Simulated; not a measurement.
# A series of single points on MoRu

System: MoRu (2 atoms in the cell).
Method: Kohn-Sham DFT of a periodic cell, PBEsol, all-electron LAPW, scalar-relativistic, no spin polarisation.

The 5 runs differ only in the geometry, by a strain of the cell at fixed fractional positions. Against run 3, the strain is εxx = η and εyy = η. The structure derives from a Materials Project entry.

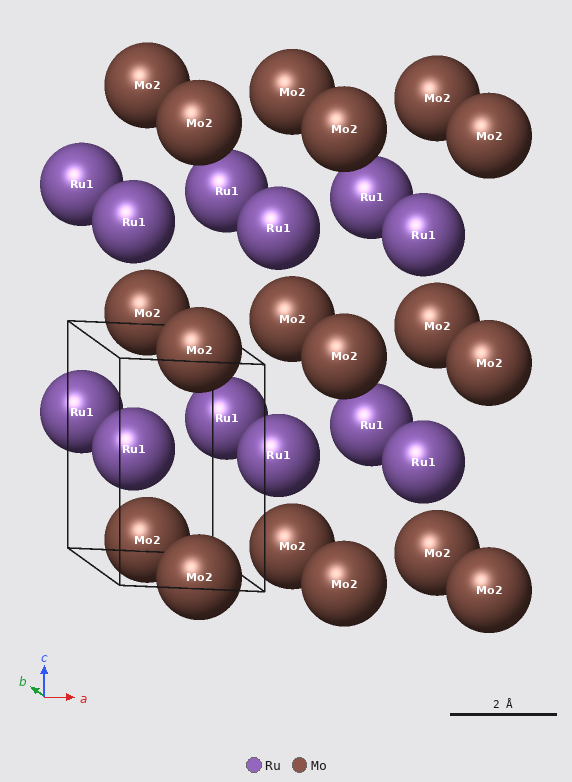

Figure 1. The structure of run 3 (spheres-only view of the cell of the calculation, repeated 3 × 2 × 2, seen slightly off an axis; atoms are numbered from 1 in the order of the input).

## Input of run 3
```yaml
crystal:
  lattice:
    - [2.777414796, 0.0, 0.0]
    - [-1.388707398, 2.4053117702, 0.0]
    - [0.0, 0.0, 4.463707]
  atoms:
    - { symbol: Ru, position: [0.3333333333, 0.6666666667, 0.5] }
    - { symbol: Mo, position: [0.6666666667, 0.3333333333, 0.0] }
kpoints:
  mp_grid: { grid: [11, 11, 6] }
scf:
  occupations: { method: fermi_dirac, width: 0.05 }
hamiltonian:
  xc: pbesol
  pseudopotentials: { kind: all_electron, lapw: { basis_error: 0.001 } }
output:
  forces: true
  stress: true
  eigenvalues: true
```

Command:
```bash
dft run input.yaml --threads 1 --pin off --max-ram 3072MiB --backend cpu --events-out ev --progress --plain --runs-dir out
```

Lattice vectors (Å) and fractional positions of run 3:
```
   2.777415    0.000000    0.000000
  -1.388707    2.405312    0.000000
   0.000000    0.000000    4.463707
Ru  0.333333  0.666667  0.500000
Mo  0.666667  0.333333  0.000000
```

Run 2 differs from it as follows:
```diff
-    - [2.777414796, 0.0, 0.0]
-    - [-1.388707398, 2.4053117702, 0.0]
+    - [2.7218665001, 0.0, 0.0]
+    - [-1.36093325, 2.3572055348, 0.0]
```

## Results, with one run withheld

```tsv
run	strain parameter η (%)	free energy per atom, from the lowest run given (meV)	pressure (GPa)
1	−4.0000	26.62	13.84
2	−2.0000	?	?
3	0.0000	0.00	−11.29
4	2.0000	60.38	−20.20
5	4.0000	158.04	−27.20
```

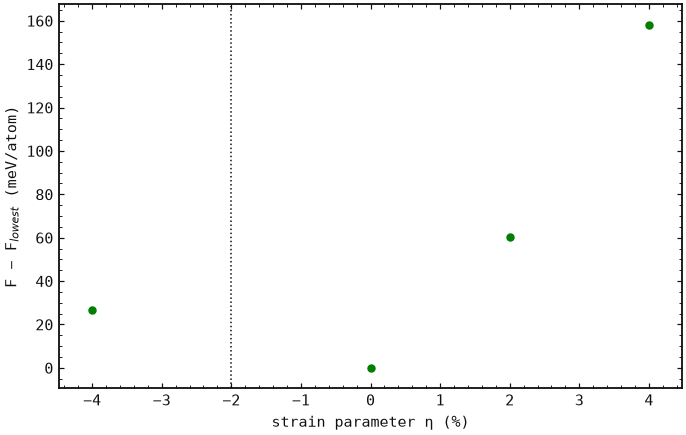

Figure 2. Free energy per atom of the runs given; the dotted line marks run 2.

Estimate the energy of run 2 from the others.

A quadratic polynomial in the coordinate, fitted to the 4 runs given, misses them by at most 2.58 meV per atom. With x = η − 0.5000, it reads F = 11.65 + 22.259 x + 5.6697 x² (meV per atom). At run 2 it gives −8.56 meV per atom, and the run itself gives −14.50. The fit has its minimum at η = −1.4630 %. So low a polynomial doesn't follow these energies more closely.

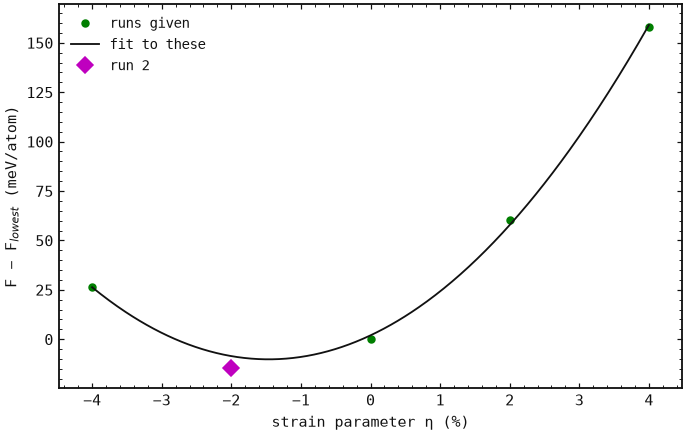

Figure 3. The fit and the withheld run.

## Output, shortened to warnings, some set-up lines, iterations and results (run 2)
```
Basis set: ecut = 265.1113133201565 eV, 287 PW (Γ), exchange–correlation at level 2
Symmetry: 12 space group operations
k-points: 64 of 726 (time reversal used)
Initial density: superposition of atomic densities (chi_scale 0.1, normalization cell, long waves kept (reshape's long-wave potential 0.00 eV rms))
[...]
SCF iter   1: F=—  HF=-233353.440753 eV  |F-HF|=—  |Δ(HF+E_count)|=         —  Δρ=4.81e-2  dr2=4.60e-1  ethr=8.18e-4  ⟨swp⟩=2.2  Hψ=13593  notcnv=0
SCF iter   2: F=—  HF=-233352.535181 eV  |F-HF|=—  |Δ(HF+E_count)|=   9.06e-1  Δρ=4.59e-2  dr2=1.71e0  ethr=8.18e-4  ⟨swp⟩=2.9  Hψ=6842  notcnv=0
SCF iter   3: F=—  HF=-233352.331725 eV  |F-HF|=—  |Δ(HF+E_count)|=   2.03e-1  Δρ=3.05e-2  dr2=7.76e-1  ethr=8.18e-4  ⟨swp⟩=2.6  Hψ=5995  notcnv=0
SCF iter   4: F=—  HF=-233352.208787 eV  |F-HF|=—  |Δ(HF+E_count)|=   1.23e-1  Δρ=1.46e-2  dr2=1.23e-1  ethr=8.18e-4  ⟨swp⟩=2.0  Hψ=5694  notcnv=0
SCF iter   5: F=—  HF=-233352.182277 eV  |F-HF|=—  |Δ(HF+E_count)|=         —  Δρ=4.90e-3  dr2=7.98e-3  ethr=1.43e-5  ⟨swp⟩=2.0  Hψ=10716  notcnv=0
SCF iter   6: F=—  HF=-233352.181583 eV  |F-HF|=—  |Δ(HF+E_count)|=   6.94e-4  Δρ=1.35e-3  dr2=6.02e-4  ethr=1.43e-5  ⟨swp⟩=2.0  Hψ=6430  notcnv=0
SCF iter   7: F=—  HF=-233352.181588 eV  |F-HF|=—  |Δ(HF+E_count)|=   5.49e-6  Δρ=3.72e-4  dr2=1.02e-4  ethr=1.08e-6  ⟨swp⟩=2.0  Hψ=6429  notcnv=0
SCF iter   8: F=—  HF=-233352.181579 eV  |F-HF|=—  |Δ(HF+E_count)|=   9.69e-6  Δρ=1.56e-4  dr2=2.44e-5  ethr=1.82e-7  ⟨swp⟩=2.0  Hψ=6429  notcnv=0
SCF iter   9: F=—  HF=-233352.181576 eV  |F-HF|=—  |Δ(HF+E_count)|=   2.70e-6  Δρ=4.10e-5  dr2=1.09e-6  ethr=4.36e-8  ⟨swp⟩=2.0  Hψ=6429  notcnv=0
SCF iter  10: F=-233352.181576 eV  HF=-233352.181576 eV  |F-HF|=4.65e-8  |Δ(HF+E_count)|=   2.38e-7  Δρ=8.48e-6  dr2=1.77e-8  ethr=1.94e-9  ⟨swp⟩=2.0  Hψ=6429  notcnv=0
SCF 1 converged in 10 iterations: F = -233352.181576 eV  dr2 = 1.77e-8
SCF converged after 10 iterations
Free energy (F): -233352.181576 eV
Harris-Foulkes:  -233352.181576 eV  (|F-HF|=4.65e-8)
Internal energy: -233352.161854 eV  (E = F + TS)
E sigma→0 (E₀):  -233352.171715 eV
Entropy (-TS):   -0.019722 eV (-9.861 meV/atom)
Fermi energy:    24.496456 eV
--- Per-component energies (eV) ---
  E_band       = -6506.523541
  E_kinetic    = 242244.679374
  E_xc         = -6890.853508
  E_electrostatic = -468705.987720  (all electrons and nuclei)
  E_smearing   = -0.019722  (= −TS)
  E_closure    = 0.000000  (closes the sum)
  E_atoms      = -233330.398917  (free atoms, spherical and without spin; not in F)
  Σ components = -233352.181576   (vs F -233352.181576, Δ=0.00e0)
  Basis errors (estimates in eV, not in F): energy 1.8e-4 per atom: plane waves 1.4e-4 (7.2e-5 summed), levels above the bands 2.2e-103, relativity 2.6e-8, radial functions 3.5e-5, core shells 6.2e-7; eigenvalues (radial functions only) 1.7e-6; not estimated: angular momenta, meshes, grids; target …
--- Forces (eV/Å), atoms counted from 1 ---
  atom   1  Ru    -0.00000000     0.00000000     0.00000000
  atom   2  Mo     0.00000000     0.00000000     0.00000000
  max |Σ_I F_I| component: 9.25e-18 eV/Å
--- Stress (GPa, compression-positive) ---
        3.167833       0.000000       0.000000
        0.000000       3.167833       0.000000
        0.000000       0.000000      -6.603862
  P = ⅓ Tr σ = -0.0894 GPa (-0.894 kbar)
```

Time and hardware: 5 timed runs behind this (PBEsol single point; inputs of 2 atoms) took 65 to 72 s of wall time each (median 68 s), on one thread of Intel Xeon at 2.5 GHz (Skylake/Cascade Lake). The hosts were shared with other jobs. The program was a development build.
